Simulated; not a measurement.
# TmHgH4: one candidate of a structure search

Aim: relax a trial structure of TmHgH4 and see where it ends.

Method: DFT PBE, scalar-relativistic, plane waves, PAW; 4f electrons in the core of a trivalent norm-conserving potential.

## 1. The system as given

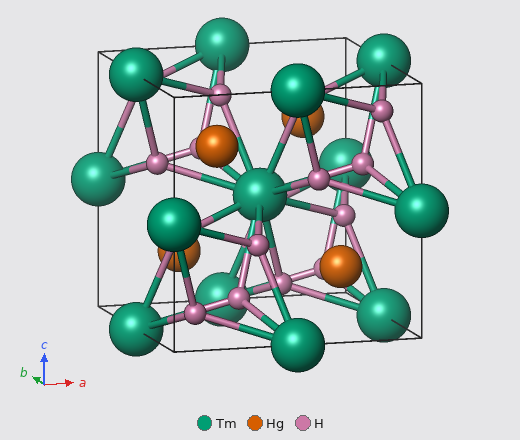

The starting structure, seen slightly off an axis (thulium teal, mercury orange, hydrogen pink). The cell drawn here is the conventional one.

Structure file:

```
Tm Hg H
1.0
     0.00000    3.39050    3.39050
     3.39050    0.00000    3.39050
     3.39050    3.39050    0.00000
Tm Hg H
1 1 4
Cartesian
  3.3905 3.3905 3.3905
  1.6953 1.6953 1.6953
  4.2252 5.9463 4.2252
  4.2252 4.2252 5.9463
  5.9463 5.9463 5.9463
  5.9463 4.2252 4.2252
```

Recipe of the guess: species swapped into a database cell of Be4AlFe (F-43m, No. 216), with H on the Be sites, Tm on the Al sites and Hg on the Fe sites. Lengths come from tabulated atomic sizes and are only a guess.

## 2. The guess as it stands, on a coarse mesh

input.yaml reads:

```yaml
crystal:
  lattice:
    - [0.0, 3.3905003, 3.3905003]
    - [3.3905003, 0.0, 3.3905003]
    - [3.3905003, 3.3905003, 0.0]
  atoms:
    - { symbol: Tm, position: [0.5, 0.5, 0.5] }
    - { symbol: Hg, position: [0.25, 0.25, 0.25] }
    - { symbol: H, position: [0.8769079, 0.36927631, 0.8769079] }
    - { symbol: H, position: [0.8769079, 0.8769079, 0.36927631] }
    - { symbol: H, position: [0.8769079, 0.8769079, 0.8769079] }
    - { symbol: H, position: [0.36927631, 0.8769079, 0.8769079] }
basis:
  ecutwfc: 690
kpoints:
  mp_grid: { grid: [4, 4, 4] }
hamiltonian:
  xc: pbe
  pseudopotentials:
    kind: paw
    paw: { Tm: "pseudopotentials/pbe/nc/lanthanide_3plus/Tm.nc.paw" }
scf:
  occupations: { method: gaussian, width: 0.1 }
  lower_state_search: "off"
output:
  forces: true
  stress: true
  eigenvalues: true
```

Launch:

```bash
dft run input.yaml --threads 1 --pin off --max-ram 2560MiB --backend cpu --events-out ev --progress --plain --runs-dir out
```

The log of the run, shortened:

```text
Warning: RAYON_NUM_THREADS=1 ignored (pool sized by the plan → 1); use --threads N
Tm: read from a norm-conserving record beside PAW files; such a site has no one-centre terms, and under a hybrid no exact exchange with its core (scaled_semilocal), whatever hamiltonian.pseudopotentials.frozen_core_exchange says
[...]
Pseudopotentials: kind: paw
Pseudopotential: Tm, nc, valence charge 11, recommended cutoff 680.284656 eV (normal), <dir>
Pseudopotential: Hg, paw, valence charge 20, recommended cutoff 420 eV (normal), Hg.paw
Pseudopotential: H, paw, valence charge 1, recommended cutoff 420 eV (normal), H.paw
Functional definition: PBE
[...]
Crystal: 6 atoms, lattice volume = 77.951 Å³
Basis set: ecut = 690 eV, 3143 PW (Γ), exchange–correlation on 90×90×90 points (8 copies of the dense FFT grid, shifted against one another)
Bands: 24, of which v1, the nominal top of the filled ones, is band 18 counted from 1 (17 counted from 0)
Symmetry: 24 space group operations
Space group: F-43m (ITA 216), of the structure as read, at distance tolerance 4.3e-5 Å
k-points: 8 of 64 (time reversal used)
[...]
SCF iter   1: F=—  HF=-15123.867573 eV  |F-HF|=—  |Δ(HF+E_count)|=         —  Δρ=8.01e-2  dr2=9.03e0  ethr=3.10e-3  ⟨swp⟩=4.6  Hψ=718  notcnv=0
[...]
SCF iter   7: F=-15121.442681 eV  HF=-15121.442681 eV  |F-HF|=1.35e-8  |Δ(HF+E_count)|=   6.68e-7  Δρ=9.73e-6  dr2=3.56e-8  ethr=2.86e-10  ⟨swp⟩=9.2  Hψ=858  notcnv=0
[...]
SCF converged after 7 iterations
Free energy (F): -15121.442681 eV
[...]
E sigma→0 (E₀):  -15121.440319 eV
Entropy (-TS):   -0.004724 eV (-0.787 meV/atom)
Fermi energy:    7.508262 eV
[...]
--- Forces (eV/Å), atoms counted from 1 ---
  atom   1  Tm    -0.00000000     0.00000000     0.00000000
  atom   2  Hg     0.00000000    -0.00000000    -0.00000000
  atom   3  H      0.16201004    -0.16201004     0.16201004
  atom   4  H      0.16201004     0.16201004    -0.16201004
  atom   5  H     -0.16201004    -0.16201004    -0.16201004
  atom   6  H     -0.16201004     0.16201004     0.16201004
[...]
--- Stress (GPa, compression-positive) ---
       -9.554521       0.000000      -0.000000
       -0.000000      -9.554521       0.000000
       -0.000000       0.000000      -9.554521
  P = ⅓ Tr σ = -9.5545 GPa (-95.545 kbar)
--- Band table (eV; the first three rows and the last of 8) ---
  k-point 0: bands = ["-107.4279", "-55.8576", "-55.8576", "-55.8576", "-45.5252", "-18.2290", "-18.2290", "-18.2290", "-0.1007", "0.6116", "0.6116", "0.6116", "0.6952", "0.6952", "7.1244", "7.1244", "7.1244", "8.0095", "9.6287", "9.6287", "9.6287", "10.5330", "10.5330"]
[...]
```

Wall time 2.6 s (1 thread of Arm Neoverse V1, shared host); peak memory 0.32 GiB.

Read-out: pressure -9.6 GPa, largest force 0.28 eV/Å, gap on this mesh none (metal). A guess like this is first relaxed loosely on the coarse mesh.

## 3. Rough relaxation on the coarse mesh

Edit input.yaml of step 2 so:

```diff
@@ -28 +28,6 @@
   eigenvalues: true
+relax:
+  adjacent_minimum: "off"
+  f_tol: 0.04
+  max_steps: 70
+  cell: { stress_tol: 0.4 }
```

Launch:

```bash
dft run input.yaml --threads 1 --pin off --max-ram 2560MiB --backend cpu --events-out ev --progress --plain --runs-dir out
```

The log of the run:

```text
Warning: RAYON_NUM_THREADS=1 ignored (pool sized by the plan → 1); use --threads N
Tm: read from a norm-conserving record beside PAW files; such a site has no one-centre terms, and under a hybrid no exact exchange with its core (scaled_semilocal), whatever hamiltonian.pseudopotentials.frozen_core_exchange says
Engine: dft, aarch64-unknown-linux-gnu
[... 5 set-up lines as earlier in the session ...]
  parameter kappa = 0.804
  parameter beta = 0.06672455060314922
  exchange = pbe_x(kappa = kappa, mu = beta*pi^2/3)
  correlation = pbe_c(beta = beta)
Crystal: 6 atoms, lattice volume = 77.951 Å³
Basis set: ecut = 690 eV, 3143 PW (Γ), exchange–correlation on 90×90×90 points (8 copies of the dense FFT grid, shifted against one another)
Bands: 24, of which v1, the nominal top of the filled ones, is band 18 counted from 1 (17 counted from 0)
[... 2 set-up lines as earlier in the session ...]
k-points: 8 of 64 (time reversal used)
Non-local potential: Tm, projectors of the file, l = 0: 2, l = 1: 2, l = 2: 2, l = 3: 1
Non-local potential: Hg, projectors of the file, l = 0: 3, l = 1: 2, l = 2: 2, l = 3: 1
Non-local potential: H, projectors of the file, l = 0: 2, l = 1: 1
PAW form: soft (Blöchl's): semilocal exchange-correlation on the pseudo side does not see the compensation charge
PAW one-centre angular grid: Hg, 590 points (default); XC on 64 Gauss nodes
PAW one-centre angular grid: H, 110 points (default); XC on 64 Gauss nodes
Initial density: superposition of atomic densities (chi_scale 0.1, normalization cell, long waves kept (reshape's long-wave potential 0.01 eV rms))
Initial wavefunctions: pseudopotential atomic-orbital guess
Functional: x = pbe(κ = 0.804, μ = 0.2195149727645171), c = pbe(β = 0.06672455060314922)
SCF iter   1: F=—  HF=-15123.867573 eV  |F-HF|=—  |Δ(HF+E_count)|=         —  Δρ=8.01e-2  dr2=9.03e0  ethr=3.10e-3  ⟨swp⟩=4.6  Hψ=718  notcnv=0
preconditioner: auto → none  [insulator: Δε(μ)=0.454 eV  Ē_g=6.823 eV  σ=0.100 eV  W_gap=0.96  n_scr=14 (ndim 8)  ℏωp=18.3 eV  f_vac=0.000  D(μ)=0.94/eV (n_scr^D=0)  ε∞_Penn≈8.2]
SCF iter   2: F=—  HF=-15121.566127 eV  |F-HF|=—  |Δ(HF+E_count)|=    2.30e0  Δρ=1.61e-2  dr2=3.99e-1  ethr=3.10e-3  ⟨swp⟩=3.0  Hψ=452  notcnv=0  defer=13
SCF iter   3: F=—  HF=-15121.443442 eV  |F-HF|=—  |Δ(HF+E_count)|=   1.23e-1  Δρ=3.89e-3  dr2=1.19e-2  ethr=1.14e-3  ⟨swp⟩=2.2  Hψ=309  notcnv=0  defer=15
SCF iter   4: F=—  HF=-15121.442478 eV  |F-HF|=—  |Δ(HF+E_count)|=   9.64e-4  Δρ=1.01e-3  dr2=4.73e-4  ethr=3.41e-5  ⟨swp⟩=2.0  Hψ=251  notcnv=0  defer=15
SCF iter   5: F=—  HF=-15121.442639 eV  |F-HF|=—  |Δ(HF+E_count)|=   1.61e-4  Δρ=2.36e-4  dr2=6.83e-5  ethr=1.35e-6  ⟨swp⟩=2.4  Hψ=301  notcnv=0  defer=15
SCF iter   6: F=—  HF=-15121.442680 eV  |F-HF|=—  |Δ(HF+E_count)|=   4.18e-5  Δρ=5.28e-5  dr2=1.90e-6  ethr=1.95e-7  ⟨swp⟩=2.0  Hψ=224  notcnv=0  defer=15
SCF iter   7: F=-15121.442681 eV  HF=-15121.442681 eV  |F-HF|=1.01e-8  |Δ(HF+E_count)|=   6.92e-7  Δρ=9.99e-6  dr2=3.94e-8  ethr=2.86e-10  ⟨swp⟩=11.4  Hψ=938  notcnv=0
SCF 1 converged in 7 iterations: F = -15121.442681 eV  dr2 = 3.94e-8
relax step   1: F+E_penalty+E_count = -15121.44268105 eV  Δ(F+E_penalty+E_count) = +0.000e0 eV  max|allowed force component| = 1.620e-1 eV/Å  Δτ_max = 0.0000 Å  P = -9.555 GPa  Ω = 77.951 Å³  (7 SCF iters, dr2 threshold 1.00e-7 eV, accepted)
Crystal: 6 atoms, lattice volume = 67.098 Å³
Basis set: ecut = 690 eV, 2733 PW (Γ), exchange–correlation on 90×90×90 points (8 copies of the dense FFT grid, shifted against one another)
Initial density: handed on by an earlier stage of this run
Initial wavefunctions: those handed on with the density
iter 1 solved again at ethr=5.58e-4 eV; its pass at ethr=3.10e-3 eV (dr2=1.95e-1 eV) is discarded
SCF iter   1: F=—  HF=-15121.997842 eV  |F-HF|=—  |Δ(HF+E_count)|=         —  Δρ=1.23e-2  dr2=1.98e-1  ethr=5.58e-4  ⟨swp⟩=1.0  Hψ=1058  notcnv=0
preconditioner: auto → none  [insulator: Δε(μ)=0.801 eV  Ē_g=8.797 eV  σ=0.100 eV  W_gap=0.96  n_scr=14 (ndim 8)  ℏωp=19.8 eV  f_vac=0.000  D(μ)=0.94/eV (n_scr^D=0)  ε∞_Penn≈6.0]
SCF iter   2: F=—  HF=-15121.942855 eV  |F-HF|=—  |Δ(HF+E_count)|=   5.50e-2  Δρ=7.30e-3  dr2=3.55e-2  ethr=5.58e-4  ⟨swp⟩=2.4  Hψ=326  notcnv=0
SCF iter   3: F=—  HF=-15121.932103 eV  |F-HF|=—  |Δ(HF+E_count)|=   1.08e-2  Δρ=1.74e-3  dr2=1.25e-3  ethr=1.02e-4  ⟨swp⟩=2.6  Hψ=385  notcnv=0
SCF iter   4: F=—  HF=-15121.932024 eV  |F-HF|=—  |Δ(HF+E_count)|=   7.85e-5  Δρ=3.53e-4  dr2=9.83e-5  ethr=3.57e-6  ⟨swp⟩=2.2  Hψ=237  notcnv=0
SCF iter   5: F=—  HF=-15121.932095 eV  |F-HF|=—  |Δ(HF+E_count)|=   7.07e-5  Δρ=1.47e-4  dr2=9.43e-6  ethr=2.81e-7  ⟨swp⟩=2.0  Hψ=221  notcnv=0
SCF iter   6: F=-15121.932099 eV  HF=-15121.932099 eV  |F-HF|=3.16e-8  |Δ(HF+E_count)|=   3.63e-6  Δρ=2.22e-5  dr2=3.09e-7  ethr=1.71e-9  ⟨swp⟩=7.5  Hψ=865  notcnv=0
SCF 2 converged in 6 iterations: F = -15121.932099 eV  dr2 = 3.09e-7
relax step   2: F+E_penalty+E_count = -15121.93209873 eV  Δ(F+E_penalty+E_count) = -4.894e-1 eV  max|allowed force component| = 1.165e-1 eV/Å  Δτ_max = 0.0520 Å  P = -2.102 GPa  Ω = 67.098 Å³  energy of the carried Pulay correction = +9.292e-3 eV  (6 SCF iters, dr2 threshold 6.00e-7 eV, accepted)
Crystal: 6 atoms, lattice volume = 64.363 Å³
Basis set: ecut = 690 eV, 2685 PW (Γ), exchange–correlation on 90×90×90 points (8 copies of the dense FFT grid, shifted against one another)
iter 1 solved again at ethr=6.30e-5 eV; its pass at ethr=3.10e-3 eV (dr2=2.21e-2 eV) is discarded
SCF iter   1: F=—  HF=-15121.988422 eV  |F-HF|=—  |Δ(HF+E_count)|=         —  Δρ=4.24e-3  dr2=2.21e-2  ethr=6.30e-5  ⟨swp⟩=1.0  Hψ=1044  notcnv=0
preconditioner: auto → none  [insulator: Δε(μ)=0.828 eV  Ē_g=9.302 eV  σ=0.100 eV  W_gap=0.96  n_scr=14 (ndim 8)  ℏωp=20.2 eV  f_vac=0.000  D(μ)=0.94/eV (n_scr^D=0)  ε∞_Penn≈5.7]
SCF iter   2: F=—  HF=-15121.981857 eV  |F-HF|=—  |Δ(HF+E_count)|=   6.57e-3  Δρ=2.28e-3  dr2=3.20e-3  ethr=6.30e-5  ⟨swp⟩=2.0  Hψ=266  notcnv=0
SCF iter   3: F=—  HF=-15121.981030 eV  |F-HF|=—  |Δ(HF+E_count)|=   8.27e-4  Δρ=6.89e-4  dr2=2.15e-4  ethr=9.13e-6  ⟨swp⟩=2.1  Hψ=324  notcnv=0
SCF iter   4: F=—  HF=-15121.981093 eV  |F-HF|=—  |Δ(HF+E_count)|=   6.34e-5  Δρ=2.17e-4  dr2=1.76e-5  ethr=6.15e-7  ⟨swp⟩=2.0  Hψ=265  notcnv=0
SCF iter   5: F=—  HF=-15121.981102 eV  |F-HF|=—  |Δ(HF+E_count)|=   8.59e-6  Δρ=8.10e-5  dr2=2.27e-6  ethr=5.02e-8  ⟨swp⟩=2.0  Hψ=227  notcnv=0
SCF iter   6: F=-15121.981103 eV  HF=-15121.981103 eV  |F-HF|=1.21e-8  |Δ(HF+E_count)|=   1.37e-6  Δρ=8.05e-6  dr2=3.17e-8  ethr=1.71e-9  ⟨swp⟩=7.4  Hψ=835  notcnv=0
SCF 3 converged in 6 iterations: F = -15121.981103 eV  dr2 = 3.17e-8
relax step   3: F+E_penalty+E_count = -15121.98110340 eV  Δ(F+E_penalty+E_count) = -4.900e-2 eV  max|allowed force component| = 1.897e-2 eV/Å  Δτ_max = 0.0816 Å  P = +1.113 GPa  Ω = 64.363 Å³  energy of the carried Pulay correction = +1.186e-2 eV  (6 SCF iters, dr2 threshold 6.00e-7 eV, accepted)
Crystal: 6 atoms, lattice volume = 65.406 Å³
iter 1 solved again at ethr=7.15e-6 eV; its pass at ethr=3.10e-3 eV (dr2=2.50e-3 eV) is discarded
SCF iter   1: F=—  HF=-15121.985120 eV  |F-HF|=—  |Δ(HF+E_count)|=         —  Δρ=1.59e-3  dr2=2.66e-3  ethr=7.15e-6  ⟨swp⟩=1.6  Hψ=958  notcnv=0
preconditioner: auto → none  [insulator: Δε(μ)=0.667 eV  Ē_g=9.350 eV  σ=0.100 eV  W_gap=0.96  n_scr=14 (ndim 8)  ℏωp=20.0 eV  f_vac=0.000  D(μ)=0.94/eV (n_scr^D=0)  ε∞_Penn≈5.6]
SCF iter   2: F=—  HF=-15121.984432 eV  |F-HF|=—  |Δ(HF+E_count)|=   6.88e-4  Δρ=8.87e-4  dr2=4.97e-4  ethr=7.15e-6  ⟨swp⟩=2.0  Hψ=267  notcnv=0
SCF iter   3: F=—  HF=-15121.984367 eV  |F-HF|=—  |Δ(HF+E_count)|=   6.49e-5  Δρ=2.89e-4  dr2=3.41e-5  ethr=1.42e-6  ⟨swp⟩=2.0  Hψ=297  notcnv=0
SCF iter   4: F=—  HF=-15121.984370 eV  |F-HF|=—  |Δ(HF+E_count)|=   2.82e-6  Δρ=5.15e-5  dr2=2.05e-6  ethr=9.73e-8  ⟨swp⟩=2.0  Hψ=229  notcnv=0
SCF iter   5: F=-15121.984370 eV  HF=-15121.984370 eV  |F-HF|=8.47e-8  |Δ(HF+E_count)|=   1.77e-7  Δρ=1.85e-5  dr2=1.57e-7  ethr=1.71e-9  ⟨swp⟩=5.9  Hψ=818  notcnv=0
SCF 4 converged in 5 iterations: F = -15121.984370 eV  dr2 = 1.57e-7
relax step   4: F+E_penalty+E_count = -15121.98437029 eV  Δ(F+E_penalty+E_count) = -3.267e-3 eV  max|allowed force component| = 2.142e-3 eV/Å  Δτ_max = 0.0194 Å  P = -0.112 GPa  Ω = 65.406 Å³  energy of the carried Pulay correction = +1.087e-2 eV  (5 SCF iters, dr2 threshold 6.00e-7 eV, accepted)
Basis set: ecut = 690 eV, 2733 PW (Γ), exchange–correlation on 80×80×80 points (8 copies of the dense FFT grid, shifted against one another)
Initial wavefunctions: pseudopotential atomic-orbital guess (no wavefunctions were taken with the density)
iter 1 solved again at ethr=1.30e-7 eV; its pass at ethr=3.10e-3 eV (dr2=4.56e-5 eV) is discarded
SCF iter   1: F=—  HF=-15121.979543 eV  |F-HF|=—  |Δ(HF+E_count)|=         —  Δρ=3.45e-4  dr2=4.53e-6  ethr=1.30e-7  ⟨swp⟩=3.0  Hψ=1272  notcnv=0
preconditioner: auto → none  [insulator: Δε(μ)=0.682 eV  Ē_g=9.312 eV  σ=0.100 eV  W_gap=0.96  n_scr=14 (ndim 8)  ℏωp=20.0 eV  f_vac=0.000  D(μ)=0.94/eV (n_scr^D=0)  ε∞_Penn≈5.6]
SCF iter   2: F=—  HF=-15121.979590 eV  |F-HF|=—  |Δ(HF+E_count)|=   4.72e-5  Δρ=1.73e-4  dr2=1.12e-6  ethr=1.29e-8  ⟨swp⟩=1.4  Hψ=232  notcnv=0
SCF iter   3: F=—  HF=-15121.979575 eV  |F-HF|=—  |Δ(HF+E_count)|=   1.45e-5  Δρ=1.04e-5  dr2=9.18e-8  ethr=3.21e-9  ⟨swp⟩=2.0  Hψ=297  notcnv=0
SCF iter   4: F=-15121.979575 eV  HF=-15121.979575 eV  |F-HF|=7.86e-10  |Δ(HF+E_count)|=   2.53e-8  Δρ=1.78e-6  dr2=3.35e-10  ethr=1.10e-11  ⟨swp⟩=4.6  Hψ=850  notcnv=0
SCF 5 converged in 4 iterations: F = -15121.979575 eV  dr2 = 3.35e-10
relax step   5: F+E_penalty+E_count = -15121.97957541 eV  Δ(F+E_penalty+E_count) = +4.795e-3 eV  max|allowed force component| = 2.112e-3 eV/Å  Δτ_max = 0.0000 Å  P = -0.241 GPa  Ω = 65.406 Å³  stress off target by 2.41e-1 GPa  SCF on the basis re-selected at this cell (its energy is not comparable with the rows above)  (4 SCF iters)
basis re-selected at this cell: Δ(F+E_penalty+E_count) = +4.795e-3 eV, ΔP = -0.129 GPa vs the last step (what re-selecting the basis moved, of the pressure what is left beyond the Pulay correction that the steps carried, after the strain that the cell walked since its last selection, with what the two solves' SCF thresholds leave and, on support functions, any second-order correction that the steps lacked; it is no measure of the basis error at this ecutwfc). The dense FFT grid was sized anew with the basis: this SCF ran on 40×40×40 points, the steps before it on 45×45×45, so part of this shift can come from that change (see relax.cell in the input reference). This SCF's stress stands 2.41e-1 GPa from its target on what of the cell is left free (relax.cell.stress_tol is 4.00e-1 GPa) and its largest allowed force component is 2.11e-3 eV/Å (relax.f_tol is 4.00e-2 eV/Å): within both
SCF converged after 4 iterations
Free energy (F): -15121.979575 eV
Harris-Foulkes:  -15121.979575 eV  (|F-HF|=7.86e-10)
Internal energy: -15121.974851 eV  (E = F + TS)
E sigma→0 (E₀):  -15121.977213 eV
Entropy (-TS):   -0.004724 eV (-0.787 meV/atom)
Fermi energy:    9.707690 eV
--- Per-component energies (eV) ---
  E_band       = -626.625728
  E_kinetic    = 965.892954
  E_local      = -3867.323696  (includes V_loc(G=0)·N_el)
  E_nonlocal   = 57.489848
  E_hartree    = 1589.946890
  E_xc         = -572.810651
  E_vxc        = -519.048294  (∫ρ·V_xc dr)
  E_paw        = -9945.723264  (= ΣΔE_a)
  E_vpaw       = -443.529881  (= ΣTr[D̂ρ^β])
  E_aug_tail   = 0.000107  (compensation charges beyond the density's cutoff)
  E_ewald      = -3349.447039
  E_smearing   = -0.004724  (= −TS)
  E_closure    = -0.000000  (closes the sum)
  Σ components = -15121.979575   (vs F -15121.979575, Δ=0.00e0)
--- Forces (eV/Å), atoms counted from 1 ---
  atom   1  Tm     0.00000000    -0.00000000    -0.00000000
  atom   2  Hg     0.00000000    -0.00000000    -0.00000000
  atom   3  H     -0.00211176     0.00211176    -0.00211176
  atom   4  H     -0.00211176    -0.00211176     0.00211176
  atom   5  H      0.00211176     0.00211176     0.00211176
  atom   6  H      0.00211176    -0.00211176    -0.00211176
  max |Σ_I F_I| component: 7.20e-17 eV/Å
--- Stress (GPa, compression-positive) ---
       -0.240601      -0.000000      -0.000000
       -0.000000      -0.240601      -0.000000
       -0.000000      -0.000000      -0.240601
  P = ⅓ Tr σ = -0.2406 GPa (-2.406 kbar)
--- Band table (eV; the first three rows and the last of 8) ---
  k-point 0: bands = ["-105.4854", "-53.9239", "-53.9239", "-53.9239", "-42.5808", "-15.4037", "-15.4037", "-15.4037", "1.0813", "2.5072", "2.5072", "2.5072", "2.5211", "2.5211", "9.0069", "9.0069", "9.0069", "10.2673", "12.4033", "12.4033", "12.4033", "13.2508", "13.2508", "17.5286"]
  k-point 1: bands = ["-105.4854", "-53.9241", "-53.9239", "-53.9239", "-42.5799", "-15.4245", "-15.4045", "-15.4045", "1.8335", "2.4183", "2.4183", "2.4969", "2.5999", "2.5999", "6.5905", "9.1748", "9.1748", "10.6924", "11.6751", "11.6751", "14.4177", "14.7160", "14.7160", "15.6807"]
  k-point 2: bands = ["-105.4854", "-53.9243", "-53.9240", "-53.9240", "-42.5791", "-15.4452", "-15.4056", "-15.4056", "2.2169", "2.4663", "2.4663", "2.5424", "2.5424", "3.8244", "4.3457", "9.0490", "9.0490", "10.5600", "12.7345", "12.7345", "12.7456", "13.8025", "13.8025", "17.5023"]
  k-point 7: bands = ["-105.4854", "-53.9243", "-53.9241", "-53.9240", "-42.5785", "-15.4338", "-15.4263", "-15.4112", "2.1402", "2.2242", "2.4328", "2.5956", "2.6025", "5.2449", "5.7999", "6.0980", "7.4309", "10.4555", "12.4313", "12.9916", "13.5618", "14.9247", "15.1286", "15.9378"]
--- Relaxed structure (4 steps of the walk, 4 accepted, 1 SCFs on fresh bases) ---
  F+E_penalty+E_count = -15121.97957541 eV   max|allowed force component| = 2.112e-3 eV/Å   (the final SCF, on the basis selected at the relaxed cell)
  cell:  # Å, volume = 65.4063 Å³
    - [2.8534083384215305e-33, 3.1978880848682563, 3.1978880848682563]
    - [3.1978880848682563, -1.426704169210765e-33, 3.1978880848682563]
    - [3.1978880848682563, 3.1978880848682563, -2.2419636944740597e-33]
  atoms:
    - { symbol: Tm, position: [0.5, 0.5, 0.5] }
    - { symbol: Hg, position: [0.24999999999999992, 0.24999999999999992, 0.24999999999999992] }
    - { symbol: H, position: [0.8638761847884122, 0.40837144563476335, 0.8638761847884122] }
    - { symbol: H, position: [0.8638761847884122, 0.8638761847884122, 0.40837144563476335] }
    - { symbol: H, position: [0.8638761847884122, 0.8638761847884122, 0.8638761847884122] }
    - { symbol: H, position: [0.40837144563476335, 0.8638761847884122, 0.8638761847884122] }
```

Wall time 14 s (1 thread of Arm Neoverse V1, shared host); peak memory 0.34 GiB.

Relaxation path:

| step | E - E(step 1) (eV/cell) | largest force component (eV/Å) | pressure (GPa) | volume (Å³) |
| --- | --- | --- | --- | --- |
| 1 | 0.0000 | 0.1620 | -9.55 | 77.95 |
| 2 | -0.4894 | 0.1165 | -2.10 | 67.10 |
| 3 | -0.5384 | 0.0190 | 1.11 | 64.36 |
| 4 | -0.5417 | 0.0021 | -0.11 | 65.41 |
| 5 | -0.5369 | 0.0021 | -0.24 | 65.41 |

Step 1 is the start. Step 5 repeats the geometry before it on a plane-wave basis chosen anew for that cell, so its energy need not be comparable with the rows above.

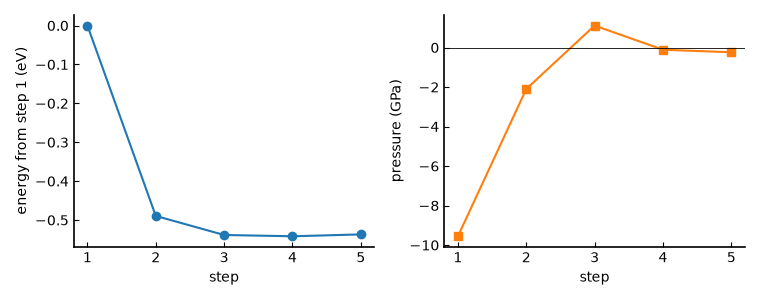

Energy and pressure along the relaxation.

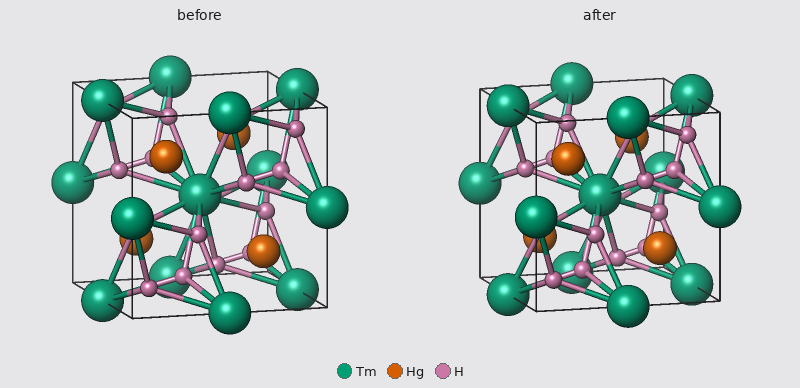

The structure before (left) and after (right) the relaxation, drawn at the same scale.

Lengths and angles in the start's conventional setting:

|  | before | after | change |
| --- | --- | --- | --- |
| a (Å) | 6.781 | 6.396 | -5.7 % |
| b (Å) | 6.781 | 6.396 | -5.7 % |
| c (Å) | 6.781 | 6.396 | -5.7 % |
| volume (Å³/atom) | 12.99 | 10.90 | -16.1 % |
| shortest distance (Å) | 2.361 | 2.060 | -12.7 % |
| space group (0.01 Å) | F-43m | F-43m | same |

The run keeps the 24 symmetry operations of the start, so it could not have lowered the symmetry.

(Continued in part 2 of 2.)
